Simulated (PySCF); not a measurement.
# SiO (SMILES O=[Si]) at TPSS/def2-TZVPPD

What is the vertical singlet–triplet gap of SiO at TPSS/def2-TZVPPD? Input form: a Python script.

The results are computed with PySCF 2.14.0.

5 further runs of the same task are left out: 5 set aside as unsound or not needed.

**What is known from experiment.**

The adiabatic ionisation energy of gaseous SiO is estimated as $11.59 \pm 0.01$ eV from 1+1 REMPI of a laser-ablated plume in a Paul trap, allowing for a lowering of the threshold by the trap field of at most about 17 meV [1]. An earlier photoelectron value, quoted in the same work, is $11.61 \pm 0.01$ eV [1]. The two agree within their uncertainties, though the photoelectron value is reported to disagree with an earlier fit to a Rydberg series [1].

The $A\,^1\Pi \leftarrow X\,^1\Sigma^+$ absorption of SiO in solid neon is a vibrational progression that starts at about 235 nm at 6 K [2] and extends to shorter wavelengths. A very weak progression from laser-vaporised $\mathrm{Mg_2SiO_4}$, also in neon, originates at 234 nm at 6.3 K [3]. In the gas, REMPI places the (5,0) band at 213.977 nm and the (6,0) band at 210.47 nm [1]. These are origins and single vibronic bands, not vertical excitation energies.

The Si–O stretching fundamental in solid neon lies at 1228 $\mathrm{cm^{-1}}$ at 6.3 K [3]; a second study, at 6.5 K, finds 1228.5 $\mathrm{cm^{-1}}$ in one experiment and 1228.0 $\mathrm{cm^{-1}}$ in the others [4]. Anharmonicity puts the harmonic wavenumber of the free molecule roughly 12 $\mathrm{cm^{-1}}$ above its fundamental.

Sources

[1] "IP determination and 1+1 REMPI spectrum of SiO at 210-220 nm with implications for SiO$^{+}$ ion trap loading" (2017, arXiv:1710.08905)
[2] "Formation of silicon oxide grains at low temperature" (2013, arXiv:1312.5517)
[3] "Cold condensation of dust in the ISM" (2015, arXiv:1502.00388)
[4] "Separate silicate and carbonaceous solids formed from mixed atomic and molecular species diffusing in neon ice" (2020, arXiv:2002.10728)

This is context; the session makes no direct comparison.

### Step 1. Starting point

SiO: 2 atoms, total charge 0, spin state singlet. As SMILES, `O=[Si]`. The coordinates come from a PBE0-D4/def2-TZVP relaxation.

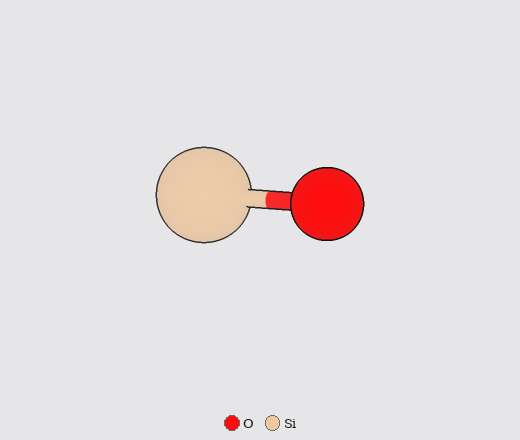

The structure, seen from a chosen angle (oxygen red, silicon light orange).

### Step 2. A single-point energy at TPSS/def2-TZVPPD

start.xyz

```xyz
2

O     -0.640700     0.231500    -0.324000
Si     0.640700    -0.231500     0.324000
```

job.py

```python
# O=[Si]
from pyscf import gto, dft

system = gto.Mole()
system.atom = 'start.xyz'
system.verbose = 4
system.basis = 'def2-tzvppd'
system.charge = 0
system.max_memory = 1860
system.build()

calc0 = dft.RKS(system)
calc0.xc = 'tpss'
calc0.grids.level = 5
calc0.conv_tol = 1e-10
calc0.kernel()
if not calc0.converged:
    calc0 = calc0.newton().run(calc0.mo_coeff, calc0.mo_occ)

etot = calc0.e_tot
print('E = %.10f Eh' % etot)
```

Run with:

```
$ OMP_NUM_THREADS=1 python job.py
```

Standard output:

```text
PySCF version 2.14.0

[INPUT] num. atoms = 2
[INPUT] num. electrons = 22
[INPUT] charge = 0
[INPUT] spin (= nelec alpha-beta = 2S) = 0
[INPUT] symmetry False subgroup None
[INPUT] Mole.unit = angstrom
[INPUT] Symbol           X                Y                Z      unit          X                Y                Z       unit  Magmom
[INPUT]  1 O     -0.640700000000   0.231500000000  -0.324000000000 AA   -1.210747528009   0.437471597837  -0.612271264359 Bohr   0.0
[INPUT]  2 Si     0.640700000000  -0.231500000000   0.324000000000 AA    1.210747528009  -0.437471597837   0.612271264359 Bohr   0.0

nuclear repulsion = 39.2833323697854
number of shells = 30
number of NR pGTOs = 124
number of NR cGTOs = 88
basis = def2-tzvppd
ecp = {}

******** <class 'pyscf.dft.rks.RKS'> ********
method = RKS
initial guess = minao
damping factor = 0
level_shift factor = 0
DIIS = <class 'pyscf.scf.diis.CDIIS'>
diis_start_cycle = 1
diis_space = 8
diis_damp = 0
SCF conv_tol = 1e-10
SCF conv_tol_grad = None
SCF max_cycles = 50
direct_scf = True
direct_scf_tol = 1e-13
XC library pyscf.dft.libxc version 7.0.0
    S. Lehtola, C. Steigemann, M. J.T. Oliveira, and M. A.L. Marques.,  SoftwareX 7, 1–5 (2018)
XC functionals = tpss
    J. Tao, J. P. Perdew, V. N. Staroverov, and G. E. Scuseria.,  Phys. Rev. Lett. 91, 146401 (2003)
    J. Tao, J. P. Perdew, V. N. Staroverov, and G. E. Scuseria.,  Phys. Rev. Lett. 91, 146401 (2003)
radial grids:
    Treutler-Ahlrichs [JCP 102, 346 (1995); DOI:10.1063/1.469408] (M4) radial grids

becke partition: Becke, JCP 88, 2547 (1988); DOI:10.1063/1.454033
pruning grids: <function nwchem_prune>
grids dens level: 5
symmetrized grids: False
atomic radii adjust function: <function treutler_atomic_radii_adjust>
small_rho_cutoff = 0
Set gradient conv threshold to 1e-05
Initial guess from minao.
tot grids = 86536
init E= -364.828658690591
  HOMO = -0.304228664854215  LUMO = -0.105434964497751  gap/eV = 5.40945
cycle= 1 E= -364.509479904373  delta_E= 0.319  |g|= 1.15  |ddm|= 1.28
  HOMO = -0.0595879434918629  LUMO = 0.00191119878592337  gap/eV = 1.67348
cycle= 2 E= -358.78704269313  delta_E= 5.72  |g|= 3.73  |ddm|= 3.33
  HOMO = -0.274082766705163  LUMO = -0.0924132049309889  gap/eV = 4.94348
cycle= 3 E= -364.775245582933  delta_E= -5.99  |g|= 0.209  |ddm|= 3.16
  HOMO = -0.28140644754693  LUMO = -0.10838466850548  gap/eV = 4.70816
cycle= 4 E= -364.789510274397  delta_E= -0.0143  |g|= 0.106  |ddm|= 0.352
  HOMO = -0.275440335758785  LUMO = -0.101637807412116  gap/eV = 4.72941
cycle= 5 E= -364.792171248546  delta_E= -0.00266  |g|= 0.0538  |ddm|= 0.0772
  HOMO = -0.277780753341283  LUMO = -0.102458319882093  gap/eV = 4.77077
cycle= 6 E= -364.792695675517  delta_E= -0.000524  |g|= 0.0235  |ddm|= 0.0201
  HOMO = -0.2786705004046  LUMO = -0.102686002713789  gap/eV = 4.78878
cycle= 7 E= -364.792804915871  delta_E= -0.000109  |g|= 0.00698  |ddm|= 0.00921
  HOMO = -0.278709119952278  LUMO = -0.102531534238734  gap/eV = 4.79404
cycle= 8 E= -364.792815447465  delta_E= -1.05e-05  |g|= 0.000566  |ddm|= 0.00367
  HOMO = -0.278784345805505  LUMO = -0.102590655499099  gap/eV = 4.79447
cycle= 9 E= -364.792815503922  delta_E= -5.65e-08  |g|= 0.000174  |ddm|= 0.000429
  HOMO = -0.278789822939338  LUMO = -0.102590517262107  gap/eV = 4.79463
cycle= 10 E= -364.792815510412  delta_E= -6.49e-09  |g|= 1.5e-05  |ddm|= 0.000122
  HOMO = -0.278788749184113  LUMO = -0.102589975808896  gap/eV = 4.79461
cycle= 11 E= -364.792815510456  delta_E= -4.4e-11  |g|= 7.76e-07  |ddm|= 1.3e-05
  HOMO = -0.278788875441244  LUMO = -0.102589991112559  gap/eV = 4.79462
Extra cycle  E= -364.792815510454  delta_E= 2.33e-12  |g|= 3.18e-06  |ddm|= 2.04e-06
converged SCF energy = -364.792815510454
E = -364.7928155105 Eh
```

It took 12 s on 1 thread of Arm Neoverse V1, shared host; peak memory 0.45 GiB.

### Step 3. The triplet

geometry.xyz

```xyz
2
OSi
O     -0.640700     0.231500    -0.324000
Si     0.640700    -0.231500     0.324000
```

job.py

```python
from pyscf import gto, dft

molecule = gto.M(
    atom='geometry.xyz',
    spin=2,
    max_memory=1860,
    basis='def2-tzvppd',
    verbose=3,
)

mf = dft.UKS(molecule, xc='tpss')
mf.conv_tol = 1e-10
mf.grids.level = 5
mf.kernel()
if not mf.converged:
    mf = mf.newton().run(mf.mo_coeff, mf.mo_occ)

etot = mf.e_tot
print('E(%s) = %.9f' % ('TPSS', etot))
```

Run with:

```
$ OMP_NUM_THREADS=1 python job.py
```

Standard output:

```text
WARN: HOMO -0.105434964497752 >= LUMO -0.304228664854207

WARN: HOMO -0.0259286737564569 >= LUMO -0.0647761871504144

WARN: HOMO -0.157610363666869 >= LUMO -0.288059501976043

WARN: HOMO -0.149868608840333 >= LUMO -0.25496234282008

WARN: HOMO -0.146211561313545 >= LUMO -0.25163254602725

WARN: HOMO -0.147657078395701 >= LUMO -0.253890056770025

WARN: HOMO -0.147600769781924 >= LUMO -0.25247002487739

WARN: HOMO -0.14752970934568 >= LUMO -0.252260877442289

WARN: HOMO -0.147660106865063 >= LUMO -0.252319399003433

WARN: HOMO -0.147623710875928 >= LUMO -0.252271813801187

WARN: HOMO -0.147634955709951 >= LUMO -0.252280753437056

WARN: HOMO -0.147633411396322 >= LUMO -0.252282582249229

WARN: HOMO -0.147632594991078 >= LUMO -0.252283083470864

WARN: HOMO -0.147632633723359 >= LUMO -0.252282787473817

converged SCF energy = -364.651792850768  <S^2> = 2.0066261  2S+1 = 3.0044142
E(TPSS) = -364.651792851
```

Run time: 27 s. Hardware: 1 thread of Arm Neoverse V1, shared host; peak memory 0.46 GiB.

### Step 4. Outcome

At TPSS/def2-TZVPPD:

| quantity | value |
| --- | --- |
| singlet: total energy | -364.79282 Eh |
| singlet: dipole moment | 2.86 D |
| singlet: HOMO energy | -7.59 eV |
| singlet: LUMO energy | -2.79 eV |
| singlet: HOMO–LUMO gap | 4.79 eV |
| triplet: total energy | -364.65179 Eh |
| triplet: dipole moment | 2.33 D |
| triplet: HOMO energy (highest over α and β) | -4.02 eV |
| triplet: ⟨S²⟩ | 2.007 |
| vertical energy of the triplet above the singlet | 3.837 eV |

At this shape the triplet lies 3.84 eV (88 kcal/mol) above the singlet.
